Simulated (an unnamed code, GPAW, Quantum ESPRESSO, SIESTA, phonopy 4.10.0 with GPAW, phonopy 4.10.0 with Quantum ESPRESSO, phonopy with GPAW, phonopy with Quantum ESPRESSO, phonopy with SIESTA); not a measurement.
## TiH (Fm-3m): bases and programs for finite displacements

Aim: the phonons of TiH (Fm-3m) from the forces of several programs and bases.

Program: Quantum ESPRESSO 7.5. Level of theory: DFT LDA, plane waves, GBRV ultrasoft pseudopotentials (first level). Results are calculated unless marked as measured.

### Step 1. Starting point

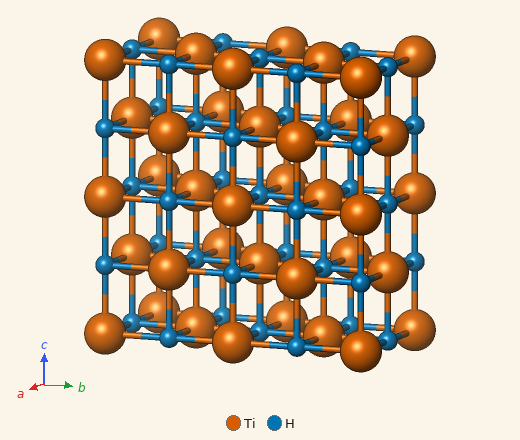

The starting structure, seen slightly off an axis (titanium orange, hydrogen blue). 1×2×2 cells are drawn. This picture shows the conventional cell, with its axes. Some periodic images of atoms are drawn too.

### Step 2. A probe with smearing

A cheap run with smearing and empty bands tells whether the crystal has a gap, which sets the smearing width and the k meshes later on.

This step: DFT LDA, scalar-relativistic, plane waves, PAW; PAW set soft_1 (unnamed code).

The input, input.yaml:

```yaml
crystal:
  lattice:
    - [-2.08969722, 0.0, 2.08969722]
    - [0.0, 2.08969722, 2.08969722]
    - [-2.08969722, 2.08969722, 0.0]
  atoms:
    - { symbol: Ti, position: [0.0, 0.0, 0.0] }
    - { symbol: H, position: [0.5, 0.5, 0.5] }
kpoints:
  mp_grid: { grid: [8, 8, 8] }
hamiltonian:
  xc: lda
  pseudopotentials: { kind: paw, paw: { folder: soft_1 }, xc_functional: pbe }
scf:
  occupations: { method: gaussian, width: 0.1 }
output:
  forces: true
  stress: true
  eigenvalues: true
```

Run with:

```sh
$ dft run input.yaml --threads 4 --pin off --max-ram 9216MiB --backend cpu --events-out ev --progress --plain --runs-dir out
```

Numbers of over 12 decimals in the logs are rounded to 6 here.

The program printed:

```text
Engine: dft, x86_64-unknown-linux-gnu
Pseudopotentials: kind: paw
Pseudopotential: Ti, paw, valence charge 12, recommended cutoff 420 eV (normal), soft_1/Ti.paw
Pseudopotential: H, paw, valence charge 1, recommended cutoff 420 eV (normal), soft_1/H.paw
Functional definition: SPW92
  exchange = slater_x
  correlation = pw_c
Crystal: 2 atoms, lattice volume = 18.251 Å³
Basis set: ecut = 420 eV, 339 PW (Γ)
Bands: 11, of which v1, the nominal top of the filled ones, is band 7 counted from 1 (6 counted from 0)
Symmetry: 48 space group operations
Space group: Fm-3m (ITA 225), of the structure as read, at distance tolerance 2.6e-5 Å
k-points: 29 of 512
Non-local potential: Ti, projectors of the file, l = 0: 3, l = 1: 2, l = 2: 3, l = 3: 1
Non-local potential: H, projectors of the file, l = 0: 2, l = 1: 1
PAW form: soft (Blöchl's): semilocal exchange-correlation on the pseudo side does not see the compensation charge
[...]
E_ewald      = -1190.311046
  E_core_change = 0.325951  (= ΣΔE_core)
  E_smearing   = -0.006655  (= −TS)
  E_closure    = 0.000000  (closes the sum)
  Σ components = -2466.768364   (vs F -2466.768364, Δ=0.00e0)
--- Forces (eV/Å), atoms counted from 1 ---
  atom   1  Ti     0.00000000     0.00000000    -0.00000000
  atom   2  H     -0.00000000    -0.00000000     0.00000000
  max |Σ_I F_I| component: 5.51e-31 eV/Å
--- Stress (GPa, compression-positive) ---
       -7.500527       0.000000      -0.000000
        0.000000      -7.500527      -0.000000
        0.000000       0.000000      -7.500527
  P = ⅓ Tr σ = -7.5005 GPa (-75.005 kbar)
--- Band table (eV; the first three rows and the last of 29) ---
  k-point 0: bands = [... 3 lower, -19.0973, 3.9023, 13.9424, 13.9424, 13.9424, 15.3835, 15.3835, 24.0350]
  k-point 1: bands = [... 3 lower, -19.1087, 4.3350, 13.6142, 14.0864, 14.0864, 15.2638, 15.2638, 22.5430]
  k-point 2: bands = [... 3 lower, -19.1362, 5.5230, 12.6993, 14.0492, 14.0492, 15.4718, 15.4718, 20.6801]
  k-point 28: bands = [... 3 lower, -19.3317, 7.3316, 12.5336, 12.5336, 14.7243, 16.9086, 19.2782, 20.4770]
[key lines of the parts left out:]
SCF converged after 7 iterations
Free energy (F): -2466.768364 eV
Fermi energy:    13.268935 eV
```

Run time: 0.24 s. Hardware: 4 threads of Intel Xeon Platinum 8559C (Emerald Rapids), shared host; peak memory 0.29 GiB; 0.55 s of CPU time.

Numbers from this step:

```
pressure          : -7.501 GPa
volume per atom   : 9.125 Å³
gap on the k-mesh : 0 eV
```

No gap opens on this mesh, so smearing is kept; the start stands at -7.5 GPa.

### Step 3. Relaxing the cell, Quantum ESPRESSO LDA

A level has its own equilibrium cell, which is sought here; levels that aren't relaxed below take the first one's cell. Plane waves with GBRV ultrasoft potentials: the basis doesn't move with the atoms and converges with the cutoff.

This step: DFT LDA, plane waves, GBRV ultrasoft pseudopotentials (Quantum ESPRESSO 7.5).

The input, relax.py:

```python
import os
import numpy as np
from ase.io import read, write
from ase.calculators.espresso import Espresso, EspressoProfile
from ase.constraints import FixSymmetry
from ase.optimize import BFGS
from ase.filters import FrechetCellFilter

def calculator(label):
    return Espresso(profile=EspressoProfile(command='mpirun -n 4 pw.x -nk 4', pseudo_dir=os.path.abspath('pseudo')), directory=label,
                    pseudopotentials={'Ti': 'Ti.upf', 'H': 'H.upf'}, kpts=(18, 18, 18),
                    input_data=dict(ecutwfc=54.0, ecutrho=324.0, occupations='smearing', smearing='fd', degauss=0.00735, conv_thr=1e-10,
                                    mixing_beta=0.7, electron_maxstep=200, tprnfor=True, tstress=True))

atoms = read('POSCAR')
atoms.set_constraint(FixSymmetry(atoms, symprec=1e-3))
atoms.calc = calculator('relax')
opt = BFGS(FrechetCellFilter(atoms), trajectory='relax.traj')
if not opt.run(fmax=0.002, steps=80):
    raise RuntimeError('relaxation not converged')
print('cell', atoms.cell.cellpar().round(4), 'volume per atom', round(atoms.get_volume() / len(atoms), 4))
```

The input, POSCAR:

```
Ti H 
 1.0000000000000000
    -2.0896972200000001    0.0000000000000000    2.0896972200000001
     0.0000000000000000    2.0896972200000001    2.0896972200000001
    -2.0896972200000001    2.0896972200000001    0.0000000000000000
 Ti  H  
   1   1
Direct
 -0.0000000000000000  0.0000000000000000 -0.0000000000000000
  0.5000000000000000  0.5000000000000000  0.5000000000000000
```

Run with:

```sh
$ python relax.py
```

The program printed:

```text
[clock times left out]
Step          Energy          fmax
BFGS:    0    -1638.827133        0.436077
BFGS:    1    -1638.834602        0.362977
BFGS:    2    -1638.850625        0.019985
BFGS:    3    -1638.850674        0.000771
cell [ 2.9032  2.9032  2.9032 60.     60.     60.    ] volume per atom 8.6515
```

The steps of the relaxation:

| step | energy less that of the first step (eV) | volume (Å³) |
| --- | --- | --- |
| 1 | 0.0000 | 18.25 |
| 2 | -0.0075 | 18.08 |
| 3 | -0.0235 | 17.26 |
| 4 | -0.0235 | 17.30 |

| conventional cell, symmetrised | before | after | change |
| --- | --- | --- | --- |
| a (Å) | 4.179 | 4.106 | -1.8 % |
| b (Å) | 4.179 | 4.106 | -1.8 % |
| c (Å) | 4.179 | 4.106 | -1.8 % |
| volume (Å³/atom) | 9.13 | 8.65 | -5.2 % |

The relaxed structure:

```
CELL_PARAMETERS angstrom
-2.05288 0.00000 2.05288
0.00000 2.05288 2.05288
-2.05288 2.05288 0.00000
ATOMIC_POSITIONS crystal
Ti 0.00000 0.00000 0.00000
H 0.50000 0.50000 0.50000
```

Numbers from this step:

```yaml
volume_per_atom: 8.652 Å³
```

The cutoff is raised for this step, since the stress converges more slowly than the forces and a low one would shrink the cell.

### Step 4. Displaced cells, Quantum ESPRESSO LDA (own cell)

Moving one atom of a 2×2×2 supercell by 0.03 Å and reading all forces gives a row of force constants; symmetry keeps the number of cells small.

The input, forces.py:

```python
import os
import numpy as np
from ase.io import read, write
from ase.calculators.espresso import Espresso, EspressoProfile
from glob import glob

def calculator(label):
    return Espresso(profile=EspressoProfile(command='mpirun -n 4 pw.x -nk 4', pseudo_dir=os.path.abspath('pseudo')), directory=label,
                    pseudopotentials={'Ti': 'Ti.upf', 'H': 'H.upf'}, kpts=(8, 8, 8),
                    input_data=dict(ecutwfc=40.0, ecutrho=240.0, occupations='smearing', smearing='fd', degauss=0.00735, conv_thr=1e-10,
                                    mixing_beta=0.7, electron_maxstep=200, tprnfor=True, tstress=False))

forces = []
for name in sorted(glob('POSCAR-*')):
    atoms = read(name, format='vasp')
    atoms.calc = calculator(name.replace('POSCAR', 'disp'))
    forces.append(atoms.get_forces())
    print(name, 'energy', round(atoms.get_potential_energy(), 6), 'eV  largest force', round(float(abs(forces[-1]).max()), 5), 'eV/A', flush=True)
np.save('forces.npy', np.array(forces))
```

The input, POSCAR:

```
Ti H 
 1.0000000000000000
    -2.0528824999999999    0.0000000000000000    2.0528824999999999
     0.0000000000000000    2.0528824999999995    2.0528824999999995
    -2.0528824999999999    2.0528824999999999    0.0000000000000000
 Ti  H  
   1   1
Direct
 -0.0000000000000000  0.0000000000000000 -0.0000000000000000
  0.5000000000000000  0.5000000000000001  0.5000000000000000
```

The input, displace.py:

```python
import phonopy
from phonopy.interface.calculator import read_crystal_structure, write_supercells_with_displacements

cell, info = read_crystal_structure('POSCAR', interface_mode='vasp')
ph = phonopy.Phonopy(cell, supercell_matrix=[2, 2, 2], primitive_matrix='P')
ph.generate_displacements(distance=0.03)
write_supercells_with_displacements('vasp', ph.supercell, ph.supercells_with_displacements)
ph.save('phonopy_disp.yaml')
print(len(ph.supercells_with_displacements), 'displaced supercells of', len(ph.supercell), 'atoms')
```

Run with:

```sh
$ python displace.py
$ python forces.py
```

The program printed:

```text
POSCAR-001 energy -13110.798622 eV  largest force 0.17431 eV/A
POSCAR-002 energy -13110.800817 eV  largest force 0.07096 eV/A
```

The largest force components lie between 0.071 and 0.17 eV/Å. The forces are taken at 40 Ry, well under the cutoff of the relaxation, so they carry a larger basis error.

### Step 5. Force constants by phonopy, Quantum ESPRESSO LDA (own cell)

Forces over shifts give the constants, symmetry fills in the rest, and the drift of the forces is removed so that the acoustic modes vanish at Γ. Only wavevectors that fit the supercell are exact.

The input, phonons.py:

```python
import numpy as np
import phonopy

ph = phonopy.load('phonopy_disp.yaml', produce_fc=False, is_nac=False)
f = np.load('forces.npy')
ph.forces = f - f.mean(axis=1, keepdims=True)
ph.produce_force_constants()
ph.symmetrize_force_constants()
ph.run_mesh([2, 2, 2], is_gamma_center=True)
for q, w, x in zip(ph.mesh.qpoints, ph.mesh.weights, ph.mesh.frequencies):
    print('q', np.round(q, 4), 'weight', w, 'THz', np.round(x, 3))
ph.run_mesh([15, 15, 15], is_gamma_center=True)
ph.run_thermal_properties(temperatures=[100, 300], cutoff_frequency=0.05)
for t, F, S, C in zip(*ph.thermal_properties.thermal_properties):
    print(f'T {t:.0f} K  F {F:.3f} kJ/mol  S {S:.3f} J/K/mol  Cv {C:.3f} J/K/mol')
```

Run with:

```sh
$ python phonons.py
```

The program printed:

```text
q [0. 0. 0.] weight 1 THz [-0.     0.     0.    28.681 28.681 28.681]
q [-0.5  0.   0. ] weight 4 THz [ 4.717  4.717  9.587 26.998 29.062 29.062]
q [-0.5 -0.5  0. ] weight 3 THz [ 6.366  6.366  6.801 28.579 28.579 28.893]
T 100 K  F 20.494 kJ/mol  S 6.693 J/K/mol  Cv 13.142 J/K/mol
T 300 K  F 16.767 kJ/mol  S 29.194 J/K/mol  Cv 28.525 J/K/mol
```

Numbers from this step:

| Item | Value |
| --- | --- |
| share of modes beyond 3i cm⁻¹ on the dense interpolated mesh | 0 |
| lowest frequency on the path | 0 cm⁻¹ |
| highest optical zone-centre mode (no LO-TO term) | 956.7 cm⁻¹ |
| lowest optical zone-centre mode | 956.7 cm⁻¹ |
| lowest mode on the q mesh (acoustic ones at the zone centre apart) | 157.3 cm⁻¹ |

No LO-TO term; unit eigenvectors of the mass-weighted matrix. Modes at Γ, with each element's share of the kinetic energy:

| mode | frequency (cm⁻¹) | symmetry | Ti % | H % |
| --- | --- | --- | --- | --- |
| 1 | 0.0 | T1u | 98 | 2 |
| 2 | 0.0 | T1u | 98 | 2 |
| 3 | 0.0 | T1u | 98 | 2 |
| 4 | 956.7 | T1u | 2 | 98 |
| 5 | 956.7 | T1u | 2 | 98 |
| 6 | 956.7 | T1u | 2 | 98 |

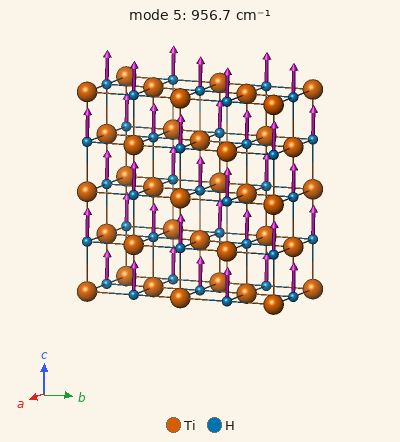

Displacement patterns of mode 5 at Γ; arrows are exaggerated. 1×2×2 conventional cells are drawn. Some periodic images of atoms are drawn too.

Frequencies (cm⁻¹) at each irreducible wavevector; negative means imaginary. Frequencies by wavevector:

```csv
q (fractions),star,mode 1,mode 2,mode 3,mode 4,mode 5,mode 6
0 0 0,1,0,0,0,956.7,956.7,956.7
-0.5 0 0,4,157.3,157.3,319.8,900.5,969.4,969.4
-0.5 -0.5 0,3,212.4,212.4,226.9,953.3,953.3,963.8
```

Phonopy, no LO-TO term. Phonon branches along the path, in cm⁻¹:

```
    point  branch 1  branch 2  branch 3  branch 4  branch 5  branch 6
        Γ         0         0         0       957       957       957
        X       212       212       227       953       953       964
        U       192       227       250       940       959       963
jump to K       192       227       250       940       959       963
        Γ         0         0         0       957       957       957
        L       157       157       320       900       969       969
        W       225       226       226       950       957       957
        X       212       212       227       953       953       964
```

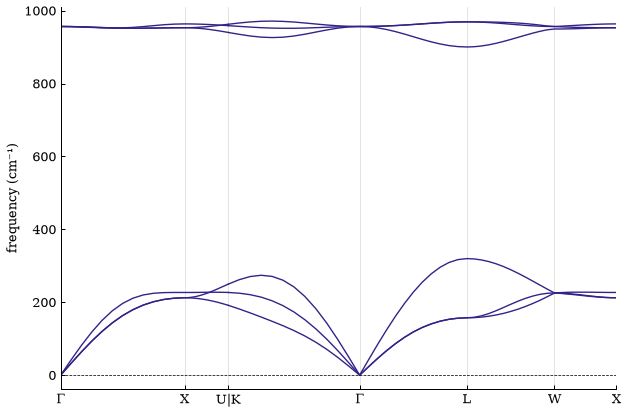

Phonon branches along the path.

The phonon density of states has structure finer than the step of the table below, so its rows give means over 50 cm⁻¹, whole bins alone (the curve runs from -10 to 1011 cm⁻¹). Peaks (cm⁻¹: height): H 959.2: 0.0857; Ti 201.8: 0.0243.

Phonopy on the run's constants, 21x21x21 mesh, Gaussian sigma 7.3 cm-1. Table of phonon density of states by wavenumber; means over each step; values in 1/cm⁻¹/cell:

```csv
wavenumber (cm⁻¹),H,Ti
50,8.5e-6,5.7e-4
100,3.6e-5,0.00314
150,6.2e-5,0.0152
200,8.9e-5,0.0225
250,3.9e-5,0.0125
300,9.6e-6,0.00576
350,0,5.2e-5
400,0,0
450,0,0
500,0,0
550,0,0
600,0,0
650,0,0
700,0,0
750,0,0
800,0,0
850,0,0
900,0.00633,1.4e-5
950,0.0497,2.2e-4
```

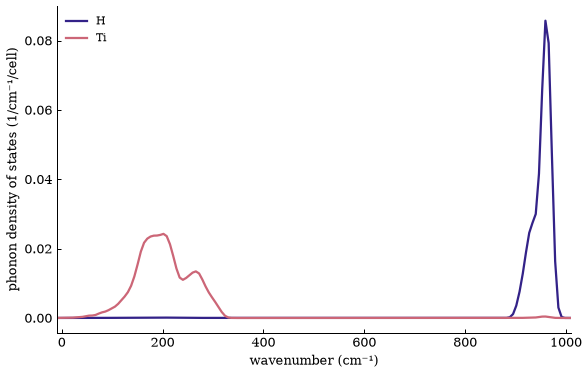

Phonon density of states against wavenumber.

The lowest mode on the 2×2×2 mesh, acoustic ones at Γ apart, lies at 157 cm⁻¹.

### Step 6. The level's own cell, GPAW LDA

A level has its own equilibrium cell, which is sought here; levels that aren't relaxed below take the first one's cell. Plane waves don't move with the atoms and converge with the cutoff; the PAW setups add fixed atomic parts.

This step: DFT LDA, scalar-relativistic, plane waves, GPAW PAW setups (GPAW 26.7.0).

The input, relax.py:

```python
import os
import numpy as np
from ase.io import read, write
from gpaw import GPAW, PW, FermiDirac
from ase.constraints import FixSymmetry
from ase.optimize import BFGS
from ase.filters import FrechetCellFilter

def calculator(label):
    return GPAW(mode=PW(850), xc='LDA', kpts={'size': (18, 18, 18), 'gamma': True}, occupations=FermiDirac(0.1),
                convergence={'forces': 1e-4, 'density': 1e-7}, maxiter=200, txt=label + '.txt')

atoms = read('POSCAR')
atoms.set_constraint(FixSymmetry(atoms, symprec=1e-3))
atoms.calc = calculator('relax')
opt = BFGS(FrechetCellFilter(atoms), trajectory='relax.traj')
if not opt.run(fmax=0.002, steps=80):
    raise RuntimeError('relaxation not converged')
print('cell', atoms.cell.cellpar().round(4), 'volume per atom', round(atoms.get_volume() / len(atoms), 4))
```

POSCAR is that of step 4.

Run with:

```sh
$ mpirun -n 4 gpaw python relax.py
```

The program printed:

```text
[clock times left out]
Step          Energy          fmax
BFGS:    0      -11.870237        0.020287
BFGS:    1      -11.870263        0.016528
BFGS:    2      -11.870344        0.000050
cell [ 2.9055  2.9055  2.9055 60.     60.     60.    ] volume per atom 8.6718
cell [ 2.9055  2.9055  2.9055 60.     60.     60.    ] volume per atom 8.6718
cell [ 2.9055  2.9055  2.9055 60.     60.     60.    ] volume per atom 8.6718
cell [ 2.9055  2.9055  2.9055 60.     60.     60.    ] volume per atom 8.6718
```

Little changed from the start: no atom moved by 0.005 Å and no cell edge by 0.1 %.

Numbers from this step:

```
volume per atom : 8.672 Å³
```

Its volume is 0.2 % above that of the first level. The cutoff is raised for this step, since the stress converges more slowly than the forces and a low one would shrink the cell.

### Step 7. Forces on displaced supercells, GPAW LDA (own cell)

The input, forces.py:

```python
import os
import numpy as np
from ase.io import read, write
from gpaw import GPAW, PW, FermiDirac
from glob import glob
from ase.parallel import parprint, world

def calculator(label):
    return GPAW(mode=PW(650), xc='LDA', kpts={'size': (8, 8, 8), 'gamma': True}, occupations=FermiDirac(0.1),
                convergence={'forces': 1e-4, 'density': 1e-7}, maxiter=200, txt=label + '.txt')

forces = []
for name in sorted(glob('POSCAR-*')):
    atoms = read(name, format='vasp')
    atoms.calc = calculator(name.replace('POSCAR', 'disp'))
    forces.append(atoms.get_forces())
    parprint(name, 'energy', round(atoms.get_potential_energy(), 6), 'eV  largest force', round(float(abs(forces[-1]).max()), 5), 'eV/A', flush=True)
if world.rank == 0:
    np.save('forces.npy', np.array(forces))
```

The input, POSCAR:

```
Ti H 
 1.0000000000000000
    -2.0544886999999989    0.0000000000000000    2.0544886999999994
     0.0000000000000000    2.0544886999999994    2.0544886999999989
    -2.0544886999999989    2.0544886999999994    0.0000000000000000
 Ti  H  
   1   1
Direct
  0.0000000000000000  0.0000000000000000 -0.0000000000000000
  0.5000000000000001  0.5000000000000000  0.5000000000000000
```

displace.py is that of step 4.

Run with:

```sh
$ python displace.py
$ mpirun -n 4 gpaw python forces.py
```

The program printed:

```text
POSCAR-001 energy -94.51417 eV  largest force 0.17323 eV/A
POSCAR-002 energy -94.516367 eV  largest force 0.07057 eV/A
```

Worked out from the results:

```yaml
net_force_left_over_by_displaced_cell: 0, 0 eV/Å
```

The largest force components lie between 0.071 and 0.17 eV/Å. The forces are taken at 650 eV, well under the cutoff of the relaxation, so they carry a larger basis error.

### Step 8. From forces to phonons, GPAW LDA (own cell)

phonons.py is that of step 5.

Run with:

```sh
$ python phonons.py
```

The program printed:

```text
q [0. 0. 0.] weight 1 THz [-0.     0.     0.    28.589 28.589 28.589]
q [-0.5  0.   0. ] weight 4 THz [ 4.706  4.706  9.567 26.954 28.99  28.99 ]
q [-0.5 -0.5  0. ] weight 3 THz [ 6.335  6.335  6.769 28.489 28.489 28.802]
T 100 K  F 20.435 kJ/mol  S 6.735 J/K/mol  Cv 13.191 J/K/mol
T 300 K  F 16.694 kJ/mol  S 29.283 J/K/mol  Cv 28.577 J/K/mol
```

Worked out from the results:

```
highest optical zone-centre mode (no LO-TO term)                   : 953.6 cm⁻¹
lowest optical zone-centre mode                                    : 953.6 cm⁻¹
lowest mode on the q mesh (acoustic ones at the zone centre apart) : 157.0 cm⁻¹
```

No LO-TO term; unit eigenvectors of the mass-weighted matrix. Modes at Γ, with each element's share of the kinetic energy:

| mode | frequency (cm⁻¹) | symmetry | Ti % | H % |
| --- | --- | --- | --- | --- |
| 1 | 0.0 | T1u | 98 | 2 |
| 2 | 0.0 | T1u | 98 | 2 |
| 3 | 0.0 | T1u | 98 | 2 |
| 4 | 953.6 | T1u | 2 | 98 |
| 5 | 953.6 | T1u | 2 | 98 |
| 6 | 953.6 | T1u | 2 | 98 |

Frequencies (cm⁻¹) at each irreducible wavevector; negative means imaginary. Frequencies by wavevector:

```
q (fractions)  star  mode 1  mode 2  mode 3  mode 4  mode 5  mode 6
        0 0 0     1       0       0       0   953.6   953.6   953.6
     -0.5 0 0     4     157     157   319.1   899.1     967     967
  -0.5 -0.5 0     3   211.3   211.3   225.8   950.3   950.3   960.7
```

Phonopy, no LO-TO term. Phonon branches along the path, in cm⁻¹:

| point | branch 1 | branch 2 | branch 3 | branch 4 | branch 5 | branch 6 |
| --- | --- | --- | --- | --- | --- | --- |
| Γ | 0 | 0 | 0 | 954 | 954 | 954 |
| X | 211 | 211 | 226 | 950 | 950 | 961 |
| U | 191 | 226 | 249 | 938 | 956 | 960 |
| jump to K | 191 | 226 | 249 | 938 | 956 | 960 |
| Γ | 0 | 0 | 0 | 954 | 954 | 954 |
| L | 157 | 157 | 319 | 899 | 967 | 967 |
| W | 224 | 225 | 225 | 947 | 954 | 954 |
| X | 211 | 211 | 226 | 950 | 950 | 961 |

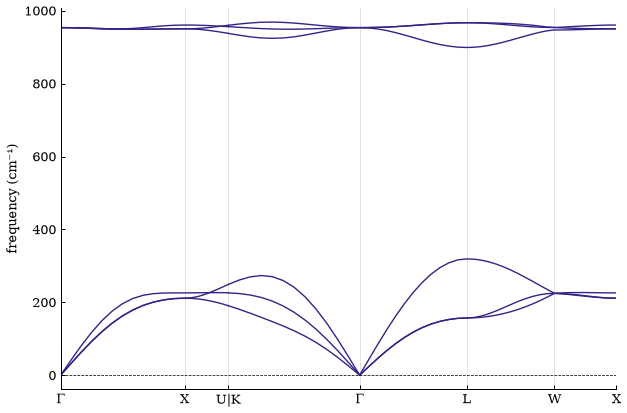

Phonon branches along the path.

The phonon density of states has structure finer than the step of the table below, so its rows give means over 50 cm⁻¹, whole bins alone (the curve runs from -10 to 1008 cm⁻¹). Peaks (cm⁻¹: height): H 956.6: 0.0859; Ti 201.2: 0.0244.

Phonopy on the run's constants, 21x21x21 mesh, Gaussian sigma 7.3 cm-1. The phonon density of states by wavenumber; means over each step; values in 1/cm⁻¹/cell:

```
wavenumber (cm⁻¹)        H       Ti
               50   8.6e-6   5.7e-4
              100   3.6e-5  0.00318
              150   6.2e-5   0.0154
              200   8.9e-5   0.0225
              250   3.8e-5   0.0124
              300   9.2e-6  0.00559
              350        0   4.7e-5
              400        0        0
              450        0        0
              500        0        0
              550        0        0
              600        0        0
              650        0        0
              700        0        0
              750        0        0
              800        0        0
              850   1.7e-7        0
              900  0.00734   1.8e-5
              950   0.0506   2.2e-4
```

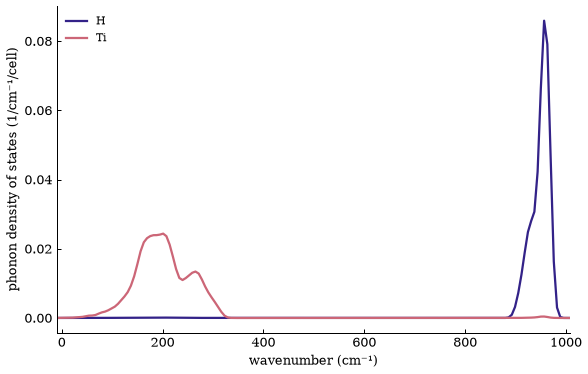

Phonon density of states, plotted against wavenumber.

The highest mode goes from 971.5 cm⁻¹ in the first level to 968.8 cm⁻¹, in a cell 0.2 % larger, which alone would push it that way.

[end of part 1 of 2]

[Host names and launcher messages were left out of these logs when they were recorded.]

[Logs are printed without paths, hosts, clocks, repeated set-up lines and the standing remarks that a program may print on its own settings, such as how far it seeks lower states.]

[Hosts, paths, dates, database ids (printed as entryN), source tags and the programs' standing remarks are cut or masked in the printed files.]
